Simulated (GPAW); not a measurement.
# BaO (P6_3/mmc): the O K absorption edge, part 3 of 3

Aim: the near-edge shape at the O K edge of BaO (P6_3/mmc), and what the core hole does to it.

GPAW 26.7.0; X-ray absorption from dipole matrix elements to empty bands, plane-wave PAW LDA.

So far. Step 5 (Spectrum with FCH, O atom 3): The hole costs E(hole) − E(ground) = 524.02 eV, and the lowest empty level of the hole cell on the spectrum's mesh lies at 9.29 eV, which puts the zero at 533.31 eV. One term is added: -8.83 eV, since the hole is spin-paired here and a spin-polarised one costs that much less in the free atom (computed apart). The photon energy is then 524.48 eV.

## Step 8: Spectrum with FCH, O atom 3

A smaller cell brings the holes closer; here they are 3.8 Å apart.

Changed against the first core-hole run: supercell atoms from 12 to 4; the field's mesh follows (3×3×3 to 5×5×3).

xas.py

```python
import numpy as np
from ase import Atoms
from ase.parallel import parprint, paropen
from gpaw import GPAW, PW, FermiDirac, Mixer, MixerDif, setup_paths
from gpaw.test import gen
setup_paths.insert(0, '.')
gen('O', name='fch1s', xcname='LDA', corehole=(1, 0, 1), write_xml=True)
from gpaw.mpi import world
world.barrier()

atoms = Atoms('Ba2O2',
    cell=[[1.90931673, -3.30703359, 0],
     [-1.90931673, -3.30703359, 0],
     [0, 0, -6.65419919]],
    scaled_positions=[[0.33333333, 0.33333333, 0.25],
     [0.66666667, 0.66666667, 0.75],
     [0, 0, 0],
     [0, 0, 0.5]],
    pbc=True)
atoms.calc = calc = GPAW(legacy_gpaw=True, mode=PW(500), xc='LDA', setups={2: 'fch1s'},
    kpts={'size': (5, 5, 3), 'gamma': True}, occupations=FermiDirac(0.02),
    charge=0, mixer=Mixer(0.1, 5, 50), maxiter=150,
    convergence={'density': 0.0001}, txt='scf.txt')
energy = atoms.get_potential_energy() + calc.get_reference_energy()
ef = calc.get_fermi_level()
out = dict(energy=energy, fermi=ef, forces=atoms.get_forces().tolist())
parprint(f'all-electron energy {energy:.4f} eV, Fermi level {ef:.4f} eV')
ev = np.array([[calc.get_eigenvalues(k, s) for k in range(len(calc.get_ibz_k_points()))] for s in range(calc.get_number_of_spins())])
out['homo'], out['lumo'], out['counts'] = ev[ev < ef].max(), ev[ev > ef].min(), sorted(set((ev < ef).sum((0, 2)).tolist()))
out['filled'] = (ev[:, 0] < ef).sum(1).tolist()

from ase.units import Ha
from gpaw.xas import dipole_matrix_elements
nb = int(calc.get_number_of_electrons() / 2) + 53
top, nb = nb, nb + 8 + nb // 12
nscf = calc.fixed_density(kpts={'size': (6, 6, 3), 'gamma': True}, nbands=nb,
    convergence={'bands': top, 'eigenstates': 1e-5}, maxiter=60, txt='nscf.txt')
cell = atoms.cell.array
ops = [cell.T @ U.T @ np.linalg.inv(cell.T) for U in nscf.wfs.kd.symmetry.op_scc]
filled = [16]  # bands filled in the ground state, by spin
E = np.arange(-6, 34, 0.1)
fwhm = np.interp(E, [4, 25], [0.9, 3.5])
Y, X, zero, highest = 0, 0, 1e9, 1e9
for spin in range(nscf.get_number_of_spins()):
    wfs = nscf.wfs
    A = dipole_matrix_elements(wfs.setups[2])
    eps = np.zeros((wfs.kd.nibzkpts, nb))
    d = np.zeros((3, A.shape[1], wfs.kd.nibzkpts, nb), complex)
    for kpt in wfs.kpt_u:
        if kpt.s == spin and 2 in kpt.P_ani:
            eps[kpt.k] = kpt.eps_n * Ha
            d[:, :, kpt.k] = (kpt.weight * wfs.nspins / 2) ** 0.5 * np.inner(A, kpt.P_ani[2])
    world.sum(eps)
    world.sum(d)
    T = np.einsum('amkn,bmkn->abkn', d, d.conj()).real
    T = sum(np.einsum('ai,ijkn,bj->abkn', R, T, R) for R in ops) / len(ops)
    empty = np.ones_like(eps, bool) & (np.arange(nb) >= filled[spin])
    zero, highest = min(zero, eps[empty].min()), min(highest, eps[:, top - 1].min())
    lines = [(eps, T, empty)] if spin == 0 else lines + [(eps, T, empty)]
for eps, T, empty in lines:
    f = np.einsum('aakn->akn', T).reshape(3, -1)
    x = eps.ravel() - zero
    w = np.interp(x, E, fwhm) / 2.35482
    g = np.exp(-0.5 * ((E[:, None] - x) / w) ** 2) / (w * (2 * np.pi) ** 0.5)
    Y = Y + (f * empty.ravel()) @ g.T
    X = X + (f * ~empty.ravel()) @ g.T
out.update(E=E.round(2).tolist(), xas=Y.tolist(), xes=X.tolist(), zero=zero, valid=highest - zero, nk=len(eps), nb=nb)
for i in range(0, len(E), 10):
    parprint(f'{E[i]:7.2f}', *(f'{v:10.3e}' for v in Y[:, i]))
import json
with paropen('out.json', 'w') as f:
    json.dump(out, f)
```

Launch:

```
$ OMP_NUM_THREADS=1 mpirun -n 4 gpaw python xas.py
```

Numbers of over 12 decimals in the logs are rounded to 6 here.

The program printed:

```text
Input parameters:
  convergence: {density: 0.0001}
  kpts: {gamma: True,
         size: (5, 5, 3)}
  maxiter: 150
  mixer: {backend: pulay,
          beta: 0.1,
          method: separate,
          nmaxold: 5,
          weight: 50}
  mode: {ecut: 500.0,
         name: pw}
  occupations: {fixmagmom: False,
                name: fermi-dirac,
                width: 0.02}
  setups: {2: fch1s}

Initialize ...

[...]
*p    :    -0.067100
*d    :     0.000000
--------------------------------

Diagonalizing with gridspacing h=0.050

state   all-electron     PAW
-------------------------------
2s:      -1.594915    -1.596334
2p:      -1.067100    -1.073375
*d:                   -0.060686
*f:                   -0.013559
-------------------------------
all-electron energy -445773.2789 eV, Fermi level 7.7374 eV
[...]
32.00  4.999e-05  4.999e-05  4.233e-05
  33.00  5.188e-05  5.188e-05  4.187e-05
[key lines of the parts left out:]
Converged after 20 iterations.
Dipole moment: (-0.000000, 0.000000, -0.000000) |e|*Ang
Free energy:    -52.582395
Fermi level: 7.73739
```

The job ended after 23 s (4 MPI ranks of Arm Neoverse V2, shared host; peak memory 0.24 GiB; 92 s of CPU time).

These settings depart from the first run's and aren't meant as converged.

The scaled spectrum changes by 15 % r.m.s. Another feature, at 4.8 eV (2.02), becomes the highest below 16 eV; the one at 2.4 eV (1.96) is now at 2.0 eV (1.93).

```csv
E (eV),first run,this run
-2.0,0.00,0.00
-0.5,0.00,0.00
1.0,0.51,0.56
2.5,1.94,1.23
4.0,1.73,1.86
5.5,1.42,1.50
7.0,0.78,0.69
8.5,0.61,0.67
10.0,0.90,0.94
11.5,0.90,0.78
13.0,0.95,1.03
14.5,1.05,1.10
16.0,0.91,0.92
17.5,0.84,0.81
19.0,0.73,0.74
20.5,0.98,0.95
22.0,1.02,0.98
23.5,0.82,0.85
25.0,0.72,0.74
26.5,0.72,0.68
28.0,0.77,0.75
29.5,0.79,0.82
```

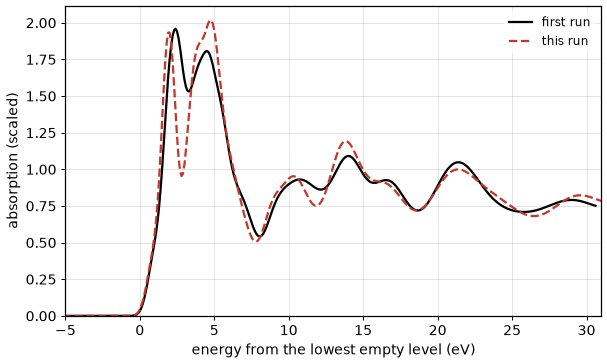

This run beside the first core-hole run.

## Step 9: Spectrum with FCH, O atom 3

A test of how far the result depends on this setting.

Changed against the first core-hole run: broadening from Gaussian full width 0.9 eV up to 4 eV, rising linearly to 3.5 eV at 25 eV to Gaussian full width 0.5 eV up to 4 eV, rising linearly to 1.5 eV at 25 eV.

Edit xas.py of step 8 so:

```diff
@@ -10,13 +10,21 @@
 
-atoms = Atoms('Ba2O2',
-    cell=[[1.90931673, -3.30703359, 0],
-     [-1.90931673, -3.30703359, 0],
-     [0, 0, -6.65419919]],
-    scaled_positions=[[0.33333333, 0.33333333, 0.25],
-     [0.66666667, 0.66666667, 0.75],
+atoms = Atoms('Ba6O6',
+    cell=[[0, 6.61406717, 0],
+     [-5.72795019, 3.30703359, 0],
+     [0, 0, 6.65419919]],
+    scaled_positions=[[0.33333333, 0.66666667, 0.75],
+     [0.66666667, 0, 0.75],
+     [0, 0.33333333, 0.75],
+     [0.33333333, 0, 0.25],
+     [0.66666667, 0.33333333, 0.25],
+     [0, 0.66666667, 0.25],
      [0, 0, 0],
-     [0, 0, 0.5]],
+     [0.33333333, 0.33333333, 0],
+     [0.66666667, 0.66666667, 0],
+     [0, 0, 0.5],
+     [0.33333333, 0.33333333, 0.5],
+     [0.66666667, 0.66666667, 0.5]],
     pbc=True)
-atoms.calc = calc = GPAW(legacy_gpaw=True, mode=PW(500), xc='LDA', setups={2: 'fch1s'},
-    kpts={'size': (5, 5, 3), 'gamma': True}, occupations=FermiDirac(0.02),
+atoms.calc = calc = GPAW(legacy_gpaw=True, mode=PW(500), xc='LDA', setups={6: 'fch1s'},
+    kpts={'size': (3, 3, 3), 'gamma': True}, occupations=FermiDirac(0.02),
     charge=0, mixer=Mixer(0.1, 5, 50), maxiter=150,
@@ -33,5 +41,5 @@
 from gpaw.xas import dipole_matrix_elements
-nb = int(calc.get_number_of_electrons() / 2) + 53
+nb = int(calc.get_number_of_electrons() / 2) + 153
 top, nb = nb, nb + 8 + nb // 12
-nscf = calc.fixed_density(kpts={'size': (6, 6, 3), 'gamma': True}, nbands=nb,
+nscf = calc.fixed_density(kpts={'size': (4, 4, 3), 'gamma': True}, nbands=nb,
     convergence={'bands': top, 'eigenstates': 1e-5}, maxiter=60, txt='nscf.txt')
@@ -39,5 +47,5 @@
 ops = [cell.T @ U.T @ np.linalg.inv(cell.T) for U in nscf.wfs.kd.symmetry.op_scc]
-filled = [16]  # bands filled in the ground state, by spin
+filled = [48]  # bands filled in the ground state, by spin
 E = np.arange(-6, 34, 0.1)
-fwhm = np.interp(E, [4, 25], [0.9, 3.5])
+fwhm = np.interp(E, [4, 25], [0.5, 1.5])
 Y, X, zero, highest = 0, 0, 1e9, 1e9
@@ -45,3 +53,3 @@
     wfs = nscf.wfs
-    A = dipole_matrix_elements(wfs.setups[2])
+    A = dipole_matrix_elements(wfs.setups[6])
     eps = np.zeros((wfs.kd.nibzkpts, nb))
@@ -49,5 +57,5 @@
     for kpt in wfs.kpt_u:
-        if kpt.s == spin and 2 in kpt.P_ani:
+        if kpt.s == spin and 6 in kpt.P_ani:
             eps[kpt.k] = kpt.eps_n * Ha
-            d[:, :, kpt.k] = (kpt.weight * wfs.nspins / 2) ** 0.5 * np.inner(A, kpt.P_ani[2])
+            d[:, :, kpt.k] = (kpt.weight * wfs.nspins / 2) ** 0.5 * np.inner(A, kpt.P_ani[6])
     world.sum(eps)
```

The program printed:

```text
Input parameters:
  convergence: {density: 0.0001}
  kpts: {gamma: True,
         size: (3, 3, 3)}
  maxiter: 150
  mixer: {backend: pulay,
          beta: 0.1,
          method: separate,
          nmaxold: 5,
          weight: 50}
  mode: {ecut: 500.0,
         name: pw}
  occupations: {fixmagmom: False,
                name: fermi-dirac,
                width: 0.02}
  setups: {6: fch1s}

Initialize ...

[...]
*p    :    -0.067100
*d    :     0.000000
--------------------------------

Diagonalizing with gridspacing h=0.050

state   all-electron     PAW
-------------------------------
2s:      -1.594915    -1.596334
2p:      -1.067100    -1.073375
*d:                   -0.060686
*f:                   -0.013559
-------------------------------
all-electron energy -1338367.3695 eV, Fermi level 8.2372 eV
[...]
32.00  4.421e-05  4.421e-05  3.808e-05
  33.00  5.803e-05  5.803e-05  3.403e-05
[key lines of the parts left out:]
Converged after 19 iterations.
Dipole moment: (0.000000, 0.000000, 0.000000) |e|*Ang
Free energy:   -103.946458
Fermi level: 8.23721
```

Run time: 5.4 min. Hardware: 4 MPI ranks; peak memory 0.57 GiB.

```csv
E (eV),first run,this run
-2.0,0.00,0.00
-1.0,0.00,0.00
0.0,0.03,0.00
1.0,0.51,0.53
2.0,1.75,1.95
3.0,1.61,1.42
4.0,1.73,1.72
5.0,1.67,1.54
6.0,1.12,1.01
7.0,0.78,0.86
8.0,0.54,0.37
9.0,0.75,0.85
10.0,0.90,0.90
11.0,0.93,1.00
12.0,0.86,0.83
13.0,0.95,0.82
14.0,1.09,1.44
15.0,0.97,0.78
16.0,0.91,0.91
17.0,0.91,1.10
18.0,0.77,0.66
19.0,0.73,0.54
20.0,0.89,0.90
21.0,1.03,1.23
22.0,1.02,1.18
23.0,0.89,0.79
24.0,0.77,0.77
25.0,0.72,0.72
26.0,0.71,0.71
27.0,0.73,0.67
28.0,0.77,0.83
29.0,0.79,0.85
30.0,0.77,0.85
```

The scaled spectrum changes by 14 % r.m.s. The highest intensity below 16 eV goes from 2.4 eV (1.96) to 2.5 eV (2.27).

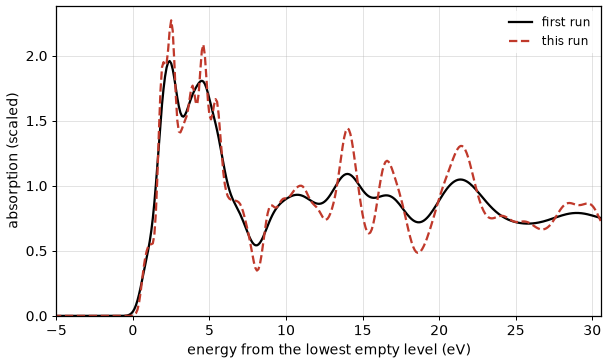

The effect of the change (broadening from Gaussian full width 0.9 eV up to 4 eV, rising linearly to 3.5 eV at 25 eV to Gaussian full width 0.5 eV up to 4 eV, rising linearly to 1.5 eV at 25 eV).

The photon energy of the zero moves by +0.00 eV.

## Step 10: What the core hole does

Both curves are counted from their own zero, so only the shift of weight within the empty states shows.

```csv
E (eV),no hole,FCH
-2.0,0.00,0.00
-1.0,0.00,0.00
0.0,0.03,0.03
1.0,0.42,0.51
2.0,1.24,1.75
3.0,1.59,1.61
4.0,1.61,1.73
5.0,2.06,1.67
6.0,1.68,1.12
7.0,1.20,0.78
8.0,0.62,0.54
9.0,0.75,0.75
10.0,0.88,0.90
11.0,0.91,0.93
12.0,0.75,0.86
13.0,0.77,0.95
14.0,1.01,1.09
15.0,1.02,0.97
16.0,0.88,0.91
17.0,0.81,0.91
18.0,0.72,0.77
19.0,0.65,0.73
20.0,0.71,0.89
21.0,0.84,1.03
22.0,0.90,1.02
23.0,0.86,0.89
24.0,0.78,0.77
25.0,0.70,0.72
26.0,0.63,0.71
27.0,0.60,0.73
28.0,0.63,0.77
29.0,0.68,0.79
30.0,0.70,0.77
```

With each curve scaled to its own mean, the area from −2 to 6 eV with the hole is 7.9 against 7.8, and the centre of weight from −1 to 20 eV moves by +0.2 eV (first and strongest maxima below 20 eV: 2.8 eV (1.61), 5.2 eV (2.10) and 14.5 eV (1.06) without the hole, 2.4 eV (1.96), 4.5 eV (1.81) and 14.0 eV (1.09) with it); the shape changes all the same, by 20 % r.m.s.

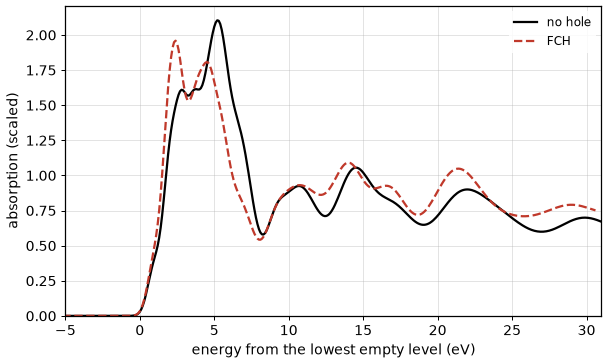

The O K edge with and without the core hole, each from its own zero; the highest intensity below 16 eV lies at 2.4 eV with the hole.

## Step 11: Results

| Property | Result |
| --- | --- |
| absorber and edge | O K, atom 3 of the ground-state input (counted from 1) |
| surroundings | 6 Ba at 2.76 Å (octahedral, site symmetry -3m) |
| highest intensity below 16 eV | 2.4 eV above the zero, height 1.96 |
| photon energy of the zero, with the added terms | 524.5 eV (raw 533.3 eV; LDA puts this hole about 4 eV below PBE, itself good to a few eV) |

The O K edge of atom 3, with 6 Ba at 2.76 Å (octahedral, site symmetry -3m), has its highest intensity of the first 16 eV at 2.4 eV above the zero, near 527 eV in photon energy (LDA puts this hole about 4 eV below PBE, itself good to a few eV), 2.0 times the mean level of the first 20 eV (Gaussian full width 0.9 eV up to 4 eV, rising linearly to 3.5 eV at 25 eV). With each curve scaled to its own mean, the area from −2 to 6 eV with the hole is 7.9 against 7.8, and the centre of weight from −1 to 20 eV moves by +0.2 eV (first and strongest maxima below 20 eV: 2.8 eV (1.61), 5.2 eV (2.10) and 14.5 eV (1.06) without the hole, 2.4 eV (1.96), 4.5 eV (1.81) and 14.0 eV (1.09) with it); the shape changes all the same, by 20 % r.m.s. Changing the core hole from full to half alters the shape by 11 % r.m.s., a modest effect on the whole, though the highest intensity moves to 4.8 eV. A cell with holes 3.8 Å apart changes the curve by 15 % r.m.s. (13 % after the best shift). Changing the broadening from Gaussian full width 0.9 eV up to 4 eV, rising linearly to 3.5 eV at 25 eV to Gaussian full width 0.5 eV up to 4 eV, rising linearly to 1.5 eV at 25 eV alters the shape by 14 % r.m.s., a modest effect on the whole. At the O K edge of atom 3 polarisation matters most near 2.5 eV, where the curves differ by 1.8 on this scale. The mesh is coarse (0.31 Å⁻¹ between points), so small maxima may be mesh ripples. The structure is a computed Materials Project entry and may be a hypothetical form.

[Banner, clock and machine lines of the logs are left out without a mark of their own.]

[Logs are printed without paths, hosts, clocks, repeated set-up lines and the standing remarks that a program may print on its own settings, such as how far it seeks lower states.]

[Hosts, paths, dates, database ids (printed as entryN), source tags and the programs' standing remarks are cut or masked in the printed files.]

[Lists of maxima count a maximum above −3 eV only where it reaches 4 % of the highest in the window and stands out from its surroundings by 2 % of it (1.5 % where it reaches 55 %); shoulders and weaker maxima are passed over, and of the rest the first, up to two pre-edge ones and the few strongest are named.]
